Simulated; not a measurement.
Single-point calculation of LaSi

LaSi (Cmcm, 8 atoms in the cell), computed with DFT, PBE, plane waves, PAW, no spin polarisation (unnamed code).

The structure derives from a Materials Project entry. Figures and captions count atoms from 1; the log counts them from 0 in places.

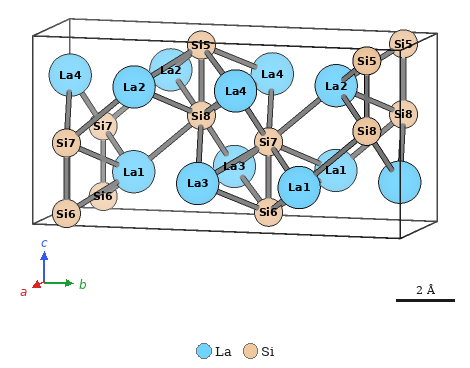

The input geometry (ball-and-stick view of the cell 2 times as large as that of the calculation, set on its symmetry axes, seen slightly off an axis; atoms are numbered from 1 in the order of the input). An atom can appear more than once, as a periodic image.

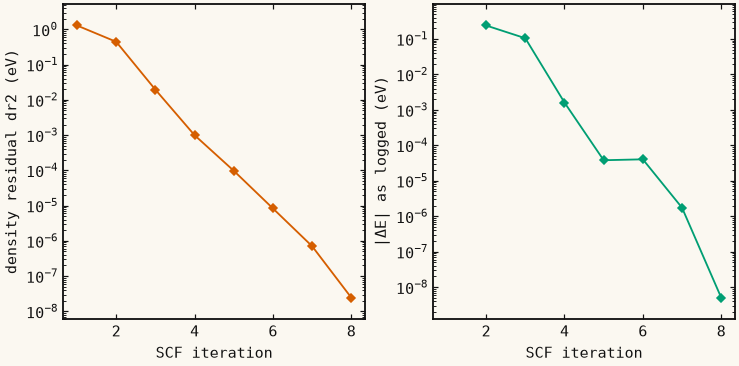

Convergence of the self-consistent field: density residual dr2 and size of the energy change against the SCF iteration. The residual falls at every step.

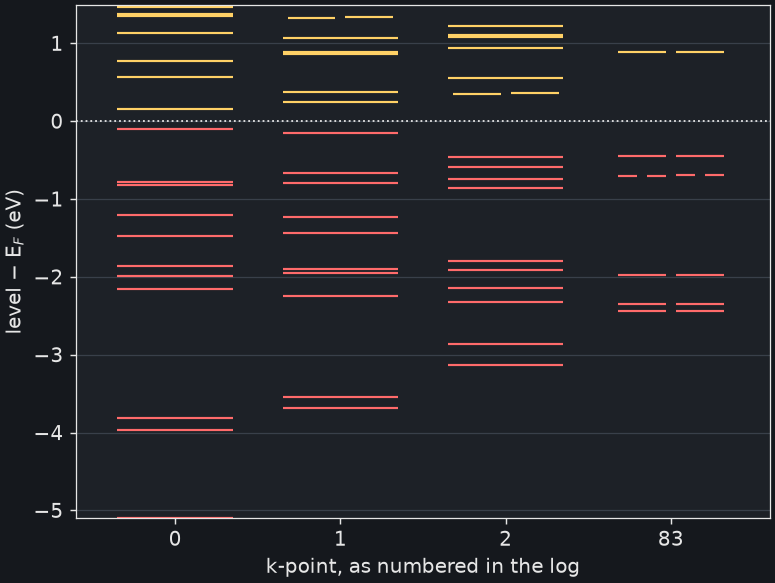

Kohn–Sham levels near the Fermi level (dotted) at the few k-points that the log prints; levels within 0.02 eV of each other stand side by side. The system is metallic on the full mesh.

These pictures come from the run below.

The input
```yaml
crystal:
  lattice:
    - [2.296284546, -6.7055753231, 0.0]
    - [2.296284546, 6.7055753231, 0.0]
    - [0.0, 0.0, 6.6509606346]
  atoms:
    - { symbol: La, position: [0.2754425128, 0.7245574872, 0.25] }
    - { symbol: La, position: [0.7245574872, 0.2754425128, 0.75] }
    - { symbol: La, position: [0.5516113463, 0.4483886537, 0.25] }
    - { symbol: La, position: [0.4483886537, 0.5516113463, 0.75] }
    - { symbol: Si, position: [0.0912885321, 0.9087114679, 0.9373948779] }
    - { symbol: Si, position: [0.9087114679, 0.0912885321, 0.0626051221] }
    - { symbol: Si, position: [0.9087114679, 0.0912885321, 0.4373948779] }
    - { symbol: Si, position: [0.0912885321, 0.9087114679, 0.5626051221] }
kpoints:
  mp_grid: { grid: [8, 8, 6] }
hamiltonian:
  xc: pbe
  pseudopotentials: { kind: paw, source: jth }
scf:
  occupations: { method: gaussian, width: 0.05 }
output:
  forces: true
  eigenvalues: true
  stress: true
```

Run as:
```bash
dft run input.yaml --threads 8 --pin off --max-ram 14336MiB --backend cpu --events-out ev --progress --plain --runs-dir out
```

What the program printed
```
Warning: [file] the checks of this La dataset prove no rule for summing its radial tables, as where they were carried onto another mesh than they were made on, and Gregory's rule is taken, under which a leading mesh point left out moves its sums only by what lay on the interval it spanned. That does not make them correct, and they differ from Quantum ESPRESSO's on this file; a re-export a fraction of a mesh step off can move them. hamiltonian.pseudopotentials.radial_quadrature: simpson_from_first_knot sums it by `pw.x`'s rule; on a PAW file no value gives `pw.x`'s numbers. What more to know: hamiltonian.pseudopotentials.radial_quadrature, in the input reference
Warning: [file] the checks of this Si dataset prove no rule for summing its radial tables, as where they were carried onto another mesh than they were made on, and Gregory's rule is taken, under which a leading mesh point left out moves its sums only by what lay on the interval it spanned. That does not make them correct, and they differ from Quantum ESPRESSO's on this file; a re-export a fraction of a mesh step off can move them. hamiltonian.pseudopotentials.radial_quadrature: simpson_from_first_knot sums it by `pw.x`'s rule; on a PAW file no value gives `pw.x`'s numbers. What more to know: hamiltonian.pseudopotentials.radial_quadrature, in the input reference
Engine: dft, aarch64-unknown-linux-gnu
Pseudopotentials: kind: paw
Pseudopotential: La, paw, valence charge 11, recommended cutoff 840 eV (normal), La.paw
Pseudopotential: Si, paw, valence charge 4, recommended cutoff 390 eV (normal), Si.paw
Functional definition: PBE
  parameter kappa = 0.804
  parameter beta = 0.06672455060314922
  exchange = pbe_x(kappa = kappa, mu = beta*pi^2/3)
  correlation = pbe_c(beta = beta)
Crystal: 8 atoms, lattice volume = 204.822 Å³
Basis set: ecut = 840 eV, 11311 PW (Γ), exchange–correlation on 180×180×160 points (8 copies of the dense FFT grid, shifted against one another)
Bands: 38, of which v1, the nominal top of the filled ones, is band 30 counted from 1 (29 counted from 0)
Symmetry: 8 space group operations
Space group: Cmcm (ITA 63), of the structure as read, at distance tolerance 5.9e-5 Å
k-points: 84 of 384
Non-local potential: La, projectors of the file, l = 0: 2, l = 1: 2, l = 2: 2, l = 3: 2
Non-local potential: Si, projectors of the file, l = 0: 2, l = 1: 2
PAW form: soft (Blöchl's): semilocal exchange-correlation on the pseudo side does not see the compensation charge
PAW one-centre angular grid: La, 590 points (default); XC on 64 Gauss nodes
PAW one-centre angular grid: Si, 110 points (default); XC on 97 of its mesh's 825 points in the sphere
Initial density: superposition of atomic densities (chi_scale 0.1, normalization cell, long waves kept (reshape's long-wave potential 0.02 eV rms))
Initial wavefunctions: pseudopotential atomic-orbital guess
Functional: x = pbe(κ = 0.804, μ = 0.2195149727645171), c = pbe(β = 0.06672455060314922)
SCF iter   1: F=—  HF=-27486.938959 eV  |F-HF|=—  |Δ(HF+E_count)|=         —  Δρ=2.02e-2  dr2=1.29e0  ethr=3.10e-3  ⟨swp⟩=7.6  Hψ=23240  notcnv=0
preconditioner: auto → Kerker (q_TF=auto, 2.223 Å⁻¹)  [metal: Δε(μ)=0.022 eV  Ē_g=10.408 eV  σ=0.050 eV  W_gap=0.24  n_scr=44 (ndim 8)  ℏωp=18.7 eV  f_vac=0.001  D(μ)=6.74/eV (n_scr^D=52)]
SCF iter   2: F=—  HF=-27486.698575 eV  |F-HF|=—  |Δ(HF+E_count)|=   2.40e-1  Δρ=1.23e-2  dr2=4.45e-1  ethr=2.15e-3  ⟨swp⟩=3.2  Hψ=4895  notcnv=0  defer=215
SCF iter   3: F=—  HF=-27486.593080 eV  |F-HF|=—  |Δ(HF+E_count)|=   1.05e-1  Δρ=2.32e-3  dr2=1.95e-2  ethr=7.41e-4  ⟨swp⟩=3.2  Hψ=5002  notcnv=0  defer=215
SCF iter   4: F=—  HF=-27486.591471 eV  |F-HF|=—  |Δ(HF+E_count)|=   1.61e-3  Δρ=5.11e-4  dr2=9.96e-4  ethr=3.26e-5  ⟨swp⟩=2.5  Hψ=4675  notcnv=0  defer=215
SCF iter   5: F=—  HF=-27486.591509 eV  |F-HF|=—  |Δ(HF+E_count)|=   3.80e-5  Δρ=1.44e-4  dr2=9.76e-5  ethr=1.66e-6  ⟨swp⟩=2.8  Hψ=5306  notcnv=0  defer=215
SCF iter   6: F=—  HF=-27486.591549 eV  |F-HF|=—  |Δ(HF+E_count)|=   4.03e-5  Δρ=4.49e-5  dr2=8.32e-6  ethr=1.63e-7  ⟨swp⟩=3.4  Hψ=7130  notcnv=0  defer=215
SCF iter   7: F=—  HF=-27486.591551 eV  |F-HF|=—  |Δ(HF+E_count)|=   1.74e-6  Δρ=1.38e-5  dr2=7.06e-7  ethr=1.39e-8  ⟨swp⟩=3.5  Hψ=7671  notcnv=0  defer=215
SCF iter   8: F=-27486.591551 eV  HF=-27486.591551 eV  |F-HF|=1.04e-8  |Δ(HF+E_count)|=   5.06e-9  Δρ=2.79e-6  dr2=2.45e-8  ethr=1.67e-10  ⟨swp⟩=21.8  Hψ=25073  notcnv=0
SCF 1 converged in 8 iterations: F = -27486.591551 eV  dr2 = 2.45e-8
  greatest PAW one-centre occupation: 0.966 electrons in one spin orbital (limit 2), on the La atom at site 3 (counted from 0), in its partial waves of l = 0
SCF converged after 8 iterations
Free energy (F): -27486.591551 eV
Harris-Foulkes:  -27486.591551 eV  (|F-HF|=1.04e-8)
Internal energy: -27486.583213 eV  (E = F + TS)
E sigma→0 (E₀):  -27486.587382 eV
Entropy (-TS):   -0.008338 eV (-1.042 meV/atom)
Fermi energy:    10.783966 eV
--- Per-component energies (eV) ---
  E_band       = -96.177578
  E_kinetic    = 1233.243904
  E_local      = -969.823315  (includes V_loc(G=0)·N_el)
  E_nonlocal   = -218.042902
  E_hartree    = 421.491146
  E_xc         = -1404.067866
  E_vxc        = -1110.262451  (∫ρ·V_xc dr)
  E_paw        = -22998.866008  (= ΣΔE_a)
  E_vpaw       = 125.726984  (= ΣTr[D̂ρ^β])
  E_aug_tail   = 0.000082  (compensation charges beyond the density's cutoff)
  E_ewald      = -3550.518256
  E_smearing   = -0.008338  (= −TS)
  E_closure    = 0.000000  (closes the sum)
  Σ components = -27486.591551   (vs F -27486.591551, Δ=0.00e0)
--- Forces (eV/Å), atoms counted from 1 ---
  atom   1  La     0.00000000     0.00392867     0.00000000
  atom   2  La     0.00000000    -0.00392867     0.00000000
  atom   3  La     0.00000000    -0.00656728     0.00000000
  atom   4  La     0.00000000     0.00656728     0.00000000
  atom   5  Si     0.00000000     0.00019924    -0.00385421
  atom   6  Si     0.00000000    -0.00019924     0.00385421
  atom   7  Si     0.00000000    -0.00019924    -0.00385421
  atom   8  Si     0.00000000     0.00019924     0.00385421
  max |Σ_I F_I| component: 1.30e-18 eV/Å
--- Stress (GPa, compression-positive) ---
        0.137671       0.000000       0.000000
        0.000000       0.147969       0.000000
        0.000000       0.000000       0.110589
  P = ⅓ Tr σ = 0.1321 GPa (1.321 kbar)
--- Band table (eV; the first three rows and the last of 84) ---
  k-point 0: bands = ["-21.7906", "-21.7205", "-21.6297", "-21.5471", "-6.0590", "-6.0274", "-5.8679", "-5.5832", "-5.5553", "-5.4780", "-5.3633", "-5.2529", "-5.2329", "-5.1073", "-5.0065", "-4.9743", "1.1574", "3.3319", "4.1359", "5.6882", "6.8146", "6.9704", "8.6271", "8.7882", "8.9285", "9.3047", "9.5810", "9.9629", "10.0049", "10.6858", "10.9368", "11.3557", "11.5599", "11.9175", "12.1394", "12.1623", "12.2516", "12.3262"]
  k-point 1: bands = ["-21.7854", "-21.7247", "-21.6249", "-21.5534", "-6.0874", "-5.9441", "-5.9004", "-5.5720", "-5.5147", "-5.4734", "-5.3683", "-5.2652", "-5.2549", "-5.1174", "-5.0134", "-5.0082", "1.2657", "3.0701", "4.2545", "5.4484", "7.0992", "7.2454", "8.5339", "8.8315", "8.8844", "9.3490", "9.5536", "9.9866", "10.1148", "10.6329", "11.0288", "11.1562", "11.6455", "11.6750", "11.8472", "12.1075", "12.1163", "12.4916"]
  k-point 2: bands = ["-21.7715", "-21.7364", "-21.6112", "-21.5698", "-6.0878", "-5.9746", "-5.7753", "-5.5417", "-5.4747", "-5.4195", "-5.3674", "-5.3474", "-5.2978", "-5.2138", "-5.0288", "-5.0128", "1.5702", "2.5549", "4.4626", "5.0547", "7.6546", "7.9221", "8.4548", "8.6442", "8.8678", "8.9893", "9.9230", "10.0345", "10.1939", "10.3229", "11.1336", "11.1456", "11.3430", "11.7215", "11.8621", "11.8919", "12.0013", "12.4126"]
  k-point 83: bands = ["-21.7373", "-21.7373", "-21.6081", "-21.6081", "-5.7838", "-5.7838", "-5.5984", "-5.5984", "-5.5650", "-5.5650", "-5.3870", "-5.3870", "-5.2712", "-5.2712", "-5.2100", "-5.2100", "2.1487", "2.1487", "4.5515", "4.5515", "8.3446", "8.3446", "8.4381", "8.4381", "8.8058", "8.8058", "10.0845", "10.0845", "10.0982", "10.0982", "10.3360", "10.3360", "11.6743", "11.6743", "12.3918", "12.3918", "12.5812", "12.5812"]
```

Key numbers

| quantity | value |
| --- | --- |
| outcome | converged |
| space group (tolerance 0.01 Å) | Cmcm (63) |
| electrons treated | 60 |
| free energy | −27486.5916 eV |
| Fermi energy | 10.784 eV |
| gap on the k-point mesh | none (metallic) |
| pressure | 0.13 GPa |
| largest force (length of the vector) | 0.007 eV/Å |
| hardware | 8 threads of Arm Neoverse V1, 24 GiB of memory available, shared host |
| wall time | 21 s (CPU time 2.7 min) |
| peak memory | 2.8 GiB |

Remarks

Settings chosen away from the usual ones: hamiltonian.pseudopotentials set to {"kind": "paw", "source": "jth"}; basis.ecutwfc removed.
